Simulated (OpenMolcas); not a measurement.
## Multiconfigurational calculation, with input and output: Ti²⁺

Ti²⁺, among 6 point charges of −2 e at 1.86 Å, tetragonal octahedron (D4h), axial distortion 0.9, whose field is part of the energies. Computed at this level: state-averaged CASSCF, active space 2 electrons in the shell 3d, basis ANO-RCC-VDZP, DKH2 scalar Hamiltonian, spin-orbit coupling by RASSI with atomic mean-field integrals (OpenMolcas).

## Summary

| quantity | value |
| --- | --- |
| outcome | converged |
| energy of the lowest spin-free term | −859.27917 hartree |
| energy of the lowest spin-orbit level | −859.27942 hartree |
| largest spread among components of a term | 0.0 cm⁻¹ |
| hardware | 1 CPU thread, shared host |
| wall time | 3.3 s |

## Notes

Without dynamic correlation the splittings between terms come out too large, often by 20 to 50 %. Caveats: point charges lack covalency, field too small at true ligand charges.

## Input file
```
&GATEWAY
Coord
1

Ti 0.0 0.0 0.0
Basis=ANO-RCC-VDZP
Group=XYZ
NoMove
AngMom=0.0 0.0 0.0
AMFI
XField
3 Angstrom 0
1.860000 0.000000 0.000000 -2.000000
0.000000 1.860000 0.000000 -2.000000
0.000000 0.000000 1.674000 -2.000000
&SEWARD
&RASSCF
FileOrb=start.orb
Symmetry=1
Spin=3
nActEl=2 0 0
Inactive=3 6
Ras2=5 0
CIRoot=10 10 1
SDav=10
CIMx=300
Iter=120 100
PrWF=0.3
OrbListing=Nothing
MaxOrb=0
SupSym
1
10 4 5 6 7 8 11 12 13 14 15
0
>>> COPY $Project.JobIph JOB001
&RASSCF
FileOrb=start.orb
Symmetry=1
Spin=1
nActEl=2 0 0
Inactive=3 6
Ras2=5 0
CIRoot=15 15 1
SDav=15
CIMx=300
Iter=120 100
PrWF=0.3
OrbListing=Nothing
MaxOrb=0
SupSym
1
10 4 5 6 7 8 11 12 13 14 15
0
>>> COPY $Project.JobIph JOB002
&RASSI
NrOfJobIphs=2 10 15
1 2 3 4 5 6 7 8 9 10
1 2 3 4 5 6 7 8 9 10 11 12 13 14 15
IphNames
JOB001
JOB002
EJob
SpinOrbit
DIPRint=1.0
SOCoupling=1000.0
Subsets=2
Property=9
'ANGMOM' 1 'ANGMOM' 2 'ANGMOM' 3 'MLTPL  1' 1 'MLTPL  1' 2 'MLTPL  1' 3
'AMFI' 1 'AMFI' 2 'AMFI' 3
SOProperty=3
'ANGMOM' 1 'ANGMOM' 2 'ANGMOM' 3
```

The file start.orb holds starting orbitals from an earlier step. A driver script formed the levels outside the program, from RASSI's spin-orbit matrix and the active-space energies, averaged over the components of each term or state.

Command:
```bash
OMP_NUM_THREADS=1 MOLCAS_MEM=1689 MOLCAS_PROJECT=a pymolcas a.inp > a.log  # once for each step of the input, in one work folder
```

## Output (extracts)
```
--- SEWARD ---
Basis set label: TI.ANO-RCC...5S4P2D1F.

      Electronic valence basis set:
      ------------------
      Associated Effective Charge  22.000000 au
      Associated Actual Charge     22.000000 au
      Nuclear Model: Point charge

      Shell  nPrim  nBasis  Cartesian Spherical Contaminant
         s      21       5        X
         p      15       4        X
         d      10       2                 X
         f       6       1                 X
                  Relativistic Douglas-Kroll-Hess integrals:
                    - DKH order of Hamiltonian: 2
                    - DKH order of Properties : 0
                  Atomic mean-field integrals
--- RASSCF ---
Wave function specifications:
      -----------------------------

      Number of closed shell electrons          18
      Number of electrons in active shells       2
      Max number of holes in RAS1 space          0
      Max nr of electrons in RAS3 space          0
      Number of inactive orbitals                9
      Number of active orbitals                  5
      Number of secondary orbitals              20
      Spin quantum number                      1.0
      State symmetry                             1
Orbital specifications:
      -----------------------

      Symmetry species                           1   2
                                                ag  au
      Frozen orbitals                            0   0
      Inactive orbitals                          3   6
      Active orbitals                            5   0
      RAS1 orbitals                              0   0
      RAS2 orbitals                              5   0
      RAS3 orbitals                              0   0
      Secondary orbitals                         7  13
      Deleted orbitals                           0   0
      Number of basis functions                 15  19
      Number of CSFs                            10
      Number of root(s) required                10
      Iter CI   SX   CI       RASSCF       Energy    max ROT     max BLB   max BLB  Level Ln srch  Step   QN
          iter iter root      energy       change     param      element    value   shift minimum  type update
 Nr of preliminary CI iterations:   1
        1   1    7    0  -859.15661766    0.00E+00  -1.20E-01*   6  16 2  1.03E-01*  0.23   0.00    SX    NO
        2   1    6    0  -859.18247272   -2.59E-02*  4.65E-02    6   9 2  1.54E-02*  0.18   0.00    SX    NO
        3   1    6    0  -859.18537233   -2.90E-03*  1.23E-02    6  12 2 -8.95E-03*  0.15   0.00    SX    NO
        4   1    6    0  -859.18563610   -2.64E-04*  5.19E-03    6   9 2  1.94E-03*  0.15   0.00    SX    NO
        5   1    5    0  -859.18566234   -2.62E-05*  2.09E-03    6  12 2 -1.24E-03*  0.15   1.41    LS   YES
        6   1    5    0  -859.18566473   -2.39E-06* -4.39E-04    4  10 2 -1.20E-03*  0.15   1.01    QN   YES
        7   1    5    0  -859.18566556   -8.24E-07*  2.84E-04    6  12 2  3.52E-04*  0.15   0.77    QN   YES
        8   1    4    0  -859.18566566   -1.06E-07*  4.57E-05    5   8 2  1.26E-05   0.15   1.05    QN   YES
        9   1    3    0  -859.18566567   -1.17E-09   6.34E-06    4   7 2  3.54E-06   0.15   1.16    QN   YES
      Convergence after  9 iterations
       10   1    3    0  -859.18566567   -3.01E-11   6.34E-06    4  19 2  2.24E-07   0.15   1.16    QN   YES
      Natural orbitals and occupation numbers for root  1
      sym 1:   0.986497   0.013503  -0.000000   0.986497   0.013503
      Natural orbitals and occupation numbers for root  2
      sym 1:   0.986497   0.986497  -0.000000   0.013503   0.013503
      Natural orbitals and occupation numbers for root  3
      sym 1:   0.049605   0.950395   0.000000   0.950395   0.049605
::    RASSCF root number  1 Total energy:   -859.27917207
::    RASSCF root number  2 Total energy:   -859.27917207
::    RASSCF root number  3 Total energy:   -859.26029639
::    RASSCF root number  4 Total energy:   -859.19341936
::    RASSCF root number  5 Total energy:   -859.19341936
::    RASSCF root number  6 Total energy:   -859.17695725
::    RASSCF root number  7 Total energy:   -859.17692450
::    RASSCF root number  8 Total energy:   -859.11908288
::    RASSCF root number  9 Total energy:   -859.11908288
::    RASSCF root number 10 Total energy:   -859.05912991
--- RASSCF ---
Wave function specifications:
      -----------------------------

      Number of closed shell electrons          18
      Number of electrons in active shells       2
      Max number of holes in RAS1 space          0
      Max nr of electrons in RAS3 space          0
      Number of inactive orbitals                9
      Number of active orbitals                  5
      Number of secondary orbitals              20
      Spin quantum number                      0.0
      State symmetry                             1
Orbital specifications:
      -----------------------

      Symmetry species                           1   2
                                                ag  au
      Frozen orbitals                            0   0
      Inactive orbitals                          3   6
      Active orbitals                            5   0
      RAS1 orbitals                              0   0
      RAS2 orbitals                              5   0
      RAS3 orbitals                              0   0
      Secondary orbitals                         7  13
      Deleted orbitals                           0   0
      Number of basis functions                 15  19
      Number of CSFs                            15
      Number of root(s) required                15
      Iter CI   SX   CI       RASSCF       Energy    max ROT     max BLB   max BLB  Level Ln srch  Step   QN
          iter iter root      energy       change     param      element    value   shift minimum  type update
 Nr of preliminary CI iterations:   1
        1   1    4    0  -859.13399887    0.00E+00   2.81E-02    6  13 1 -8.37E-03*  0.12   0.00    SX    NO
        2   1    6    0  -859.13476063   -7.62E-04* -5.55E-03    4  11 2 -1.11E-02*  0.11   0.00    SX    NO
        3   1    6    0  -859.13483341   -7.28E-05* -3.81E-03    6  12 2  2.69E-03*  0.12   0.00    SX    NO
        4   1    6    0  -859.13484541   -1.20E-05* -1.63E-03    5  10 2 -2.24E-03*  0.11   0.00    SX    NO
        5   1    5    0  -859.13484810   -2.69E-06* -6.28E-04    6  12 2  9.34E-04*  0.12   0.67    QN   YES
        6   1    4    0  -859.13484903   -9.29E-07*  5.77E-05    5   7 2  3.35E-05   0.12   1.02    QN   YES
        7   1    4    0  -859.13484904   -5.19E-09   1.77E-05    4  11 2 -1.20E-05   0.12   1.33    QN   YES
      Convergence after  7 iterations
        8   1    4    0  -859.13484904   -3.73E-10   1.77E-05    4   8 2  3.08E-07   0.12   1.33    QN   YES
      Natural orbitals and occupation numbers for root  1
      sym 1:   1.769662   0.112920   0.000018   0.112920   0.004480
      Natural orbitals and occupation numbers for root  2
      sym 1:   0.989344   0.989344   0.010656   0.010656  -0.000000
      Natural orbitals and occupation numbers for root  3
      sym 1:   0.010656   0.989344  -0.000000   0.989344   0.010656
::    RASSCF root number  1 Total energy:   -859.25169739
::    RASSCF root number  2 Total energy:   -859.23982552
::    RASSCF root number  3 Total energy:   -859.23982552
::    RASSCF root number  4 Total energy:   -859.21892431
::    RASSCF root number  5 Total energy:   -859.21833545
::    RASSCF root number  6 Total energy:   -859.17836297
::    RASSCF root number  7 Total energy:   -859.15710924
::    RASSCF root number  8 Total energy:   -859.14520539
::    RASSCF root number  9 Total energy:   -859.14520539
::    RASSCF root number 10 Total energy:   -859.12522408
::    RASSCF root number 11 Total energy:   -859.09374815
::    RASSCF root number 12 Total energy:   -859.09374815
::    RASSCF root number 13 Total energy:   -859.02016439
::    RASSCF root number 14 Total energy:   -858.99596676
::    RASSCF root number 15 Total energy:   -858.89939281
--- RASSI ---
SPIN-FREE ENERGIES:
  (Shifted by EMIN (a.u.) =       -859.2791720656)

 SF State       Relative EMIN(au)   Rel lowest level(eV)    D:o, cm**(-1)      L_eff

     1             0.0000000000        0.0000000000              0.0000         2.7
     2             0.0000000000        0.0000000000              0.0000         2.7
     3             0.0188756776        0.5136333527           4142.7324         2.8
    11             0.0274746715        0.7476238972           6029.9934         3.1
    12             0.0393465448        1.0706740270           8635.5684         3.0
    13             0.0393465448        1.0706740270           8635.5684         3.0
    14             0.0602477589        1.6394250366          13222.8547         3.0
    15             0.0608366128        1.6554485697          13352.0932         3.1
     4             0.0857527026        2.3334499111          18820.5428         2.8
     5             0.0857527026        2.3334499111          18820.5428         2.8
    16             0.1008090918        2.7431551344          22125.0383         2.8
     6             0.1022148162        2.7814068436          22433.5591         1.1
     7             0.1022475673        2.7822980457          22440.7471         2.8
    17             0.1220628272        3.3214987365          26789.6940         3.8
    18             0.1339666748        3.6454189329          29402.2866         3.2
    19             0.1339666748        3.6454189329          29402.2866         3.2
    20             0.1539479816        4.1891379882          33787.6765         3.1
     8             0.1600891871        4.3562487033          35135.5153         1.4
     9             0.1600891871        4.3562487033          35135.5153         1.4
    21             0.1854239125        5.0456417022          40695.8448         3.7
    22             0.1854239125        5.0456417022          40695.8448         3.7
    10             0.2200421551        5.9876520721          48293.6709         2.8
    23             0.2590076801        7.0479580230          56845.6151         2.8
    24             0.2832053067        7.7064089873          62156.3803         2.9
    25             0.3797792522       10.3343199209          83351.9114         2.5
     Dipole printing threshold changed to   1.00000000E+00
Eigenvalues of complex Hamiltonian:
   -----------------------------------
  (Shifted by EMIN (a.u.) =       -859.2791720656)

 SO State       Relative EMIN(au)   Rel lowest level(eV)    D:o, cm**(-1)     J-value

     1            -0.0002484360        0.0000000000              0.0000         1.9
     2            -0.0002462055        0.0000606953              0.4895         2.0
     3            -0.0000067817        0.0065757495             53.0370         2.1
     4            -0.0000067817        0.0065757495             53.0370         2.1
     5             0.0002292122        0.0129974714            104.8317         1.9
     6             0.0002378374        0.0132321733            106.7247         2.0
     7             0.0188685574        0.5201998924           4195.6951         3.1
     8             0.0188736715        0.5203390526           4196.8175         2.9
     9             0.0188736715        0.5203390526           4196.8175         2.9
    10             0.0274793479        0.7545114395           6085.5452         2.0
    11             0.0393398309        1.0772516229           8688.6203         2.4
    12             0.0393398309        1.0772516229           8688.6203         2.4
    13             0.0602385970        1.6459360182          13275.3693         2.3
    14             0.0608331977        1.6621159284          13405.8690         2.5
    15             0.0856564761        2.3375917434          18853.9489         2.3
    16             0.0856614693        2.3377276167          18855.0448         2.3
    17             0.0857563311        2.3403089368          18875.8646         2.4
    18             0.0857563311        2.3403089368          18875.8646         2.4
    19             0.0858517507        2.3429054362          18896.8067         2.3
    20             0.0858536163        2.3429562030          18897.2162         2.3
    21             0.1007880411        2.7493426037          22174.9436         2.5
    22             0.1022153582        2.7881818812          22488.2035         1.4
    23             0.1022153582        2.7881818812          22488.2035         1.4
    24             0.1022362268        2.7887497437          22492.7836         1.7
    25             0.1022498917        2.7891215861          22495.7827         2.4
    26             0.1022498917        2.7891215861          22495.7827         2.4
    27             0.1022500428        2.7891256960          22495.8158         2.6
    28             0.1220649260        3.3283161365          26844.6800         1.5
    29             0.1339674558        3.6522004741          29456.9834         2.4
    30             0.1339674558        3.6522004741          29456.9834         2.4
    31             0.1539381591        4.1956309953          33840.0461         2.5
    32             0.1599199706        4.3584043785          35152.9020         1.4
    33             0.1599238056        4.3585087331          35153.7437         1.4
    34             0.1600897897        4.3630253907          35190.1730         1.7
    35             0.1600897897        4.3630253907          35190.1730         1.7
    36             0.1602615101        4.3676981405          35227.8613         1.4
    37             0.1602693364        4.3679111056          35229.5789         1.4
    38             0.1854250215        5.0524321692          40750.6137         3.6
    39             0.1854250215        5.0524321692          40750.6137         3.6
    40             0.2200486609        5.9945893939          48349.6241         2.6
    41             0.2200486690        5.9945896151          48349.6259         2.4
Weights of the five most important spin-orbit-free states for each spin-orbit state.

 SO State  Total energy (au)           Spin-free states, spin, and weights
 -------------------------------------------------------------------------------------------------------
    1        -0.000248       1 1.0  0.5000    2 1.0  0.5000    7 1.0  0.0000   15 0.0  0.0000    4 1.0  0.0000
    2        -0.000246       1 1.0  0.5000    2 1.0  0.5000   14 0.0  0.0000    4 1.0  0.0000    5 1.0  0.0000
    3        -0.000007       2 1.0  0.7667    1 1.0  0.2331    3 1.0  0.0001    7 1.0  0.0000   13 0.0  0.0000
    4        -0.000007       1 1.0  0.7667    2 1.0  0.2331    3 1.0  0.0001    7 1.0  0.0000   12 0.0  0.0000
    5         0.000229       2 1.0  0.4998    1 1.0  0.4998    3 1.0  0.0003   11 0.0  0.0001    5 1.0  0.0000
    6         0.000238       1 1.0  0.5000    2 1.0  0.5000    4 1.0  0.0000    5 1.0  0.0000   17 0.0  0.0000
    7         0.018869       3 1.0  0.9988   11 0.0  0.0008    1 1.0  0.0002    2 1.0  0.0002    5 1.0  0.0000
    8         0.018874       3 1.0  0.9998    2 1.0  0.0001    1 1.0  0.0001   13 0.0  0.0000   12 0.0  0.0000
    9         0.018874       3 1.0  0.9998    1 1.0  0.0001    2 1.0  0.0001   12 0.0  0.0000   13 0.0  0.0000
   10         0.027479      11 0.0  0.9991    3 1.0  0.0008    6 1.0  0.0001    1 1.0  0.0000    2 1.0  0.0000
   11         0.039340      13 0.0  0.9998    4 1.0  0.0001    3 1.0  0.0001    7 1.0  0.0000    6 1.0  0.0000
   12         0.039340      12 0.0  0.9998    5 1.0  0.0001    3 1.0  0.0001    7 1.0  0.0000    6 1.0  0.0000
```

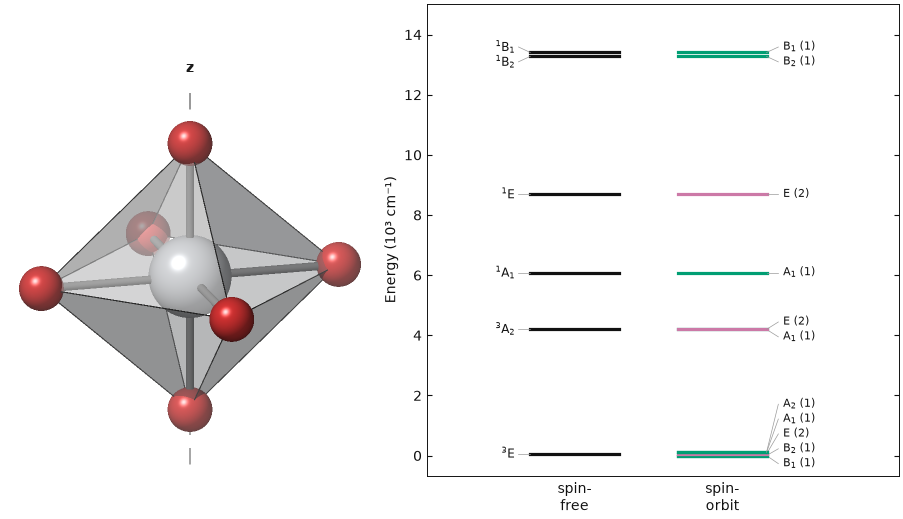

**Figure 1.** Ti²⁺ (3d²) among 6 point charges of −2 e at 1.86 Å, arranged as: tetragonal octahedron (D4h), axial distortion 0.9, with its levels. Labels give the representation in O, Td, D4 or D3 as the site allows (double group for half-integer spin) where it could be assigned and, in brackets, the degeneracy; spin-free states, where drawn, share the zero of the spin-orbit levels. The ground level is B₁, non-degenerate, 100 % from states of spin multiplicity 3. The next level lies only 0.49 cm⁻¹ higher, so the two form a quasi-doublet; the first real gap is 53 cm⁻¹. The lowest spin-free state is ³E; of the same spin there follows at 4,140 cm⁻¹ (³A₂) above it.
